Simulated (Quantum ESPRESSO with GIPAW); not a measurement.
# Chemical-shift anisotropy of ¹⁹F in CCl₂F₂

CCl₂F₂, orthorhombic, space group Fdd2 (No. 43). Shieldings were computed by the GIPAW method with PBEsol in Quantum ESPRESSO, after the atoms had been relaxed in the given cell. The plot shows what the F site would give in a powder that doesn't spin, from the shielding tensor alone; couplings to other nuclei are left out, and 2.1 ppm of broadening is added. No reference line is used, so all values count from the isotropic shift.

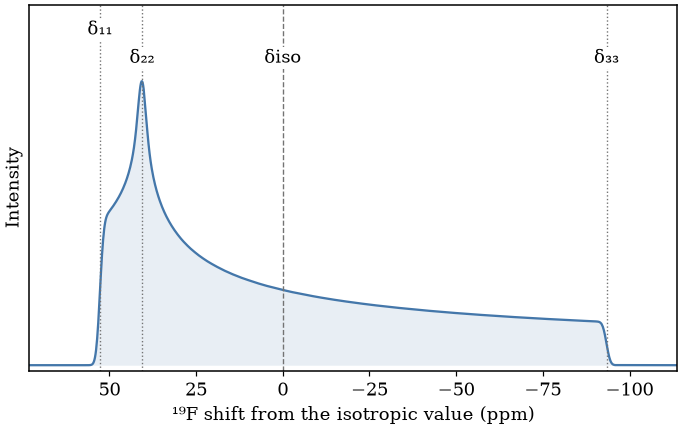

## Read from the plot

1. At which shifts do the tensor's principal values lie?
2. Where would the line stand under fast magic-angle spinning?
3. How large is the span?

## Answers

1. 52.7, 40.6 and −93.4 ppm: the two ends and the peak between them.
2. At zero, their mean.
3. 146.1 ppm.

Each F atom has one C at 1.35 Å. The structure is taken as given: this run doesn't tell whether it is the form that the compound takes at room conditions.

Wall times in the study that this comes from, which may hold more runs than are used here (PBEsol, CCl2F2, 10 atoms, k-mesh 4×4×4, cutoff 55 Ry), all on 4 MPI ranks of Arm Neoverse V1, shared host:

| program | run | wall time |
| --- | --- | --- |
| Quantum ESPRESSO's pw.x | SCF | 2.4 min |
| Quantum ESPRESSO's gipaw.x | NMR shieldings | 21 min |

Each time is that of one step. Some steps read the files of earlier runs, which need not all be listed here.

[This study's Quantum ESPRESSO runs used a patched development version (8.0dev).]
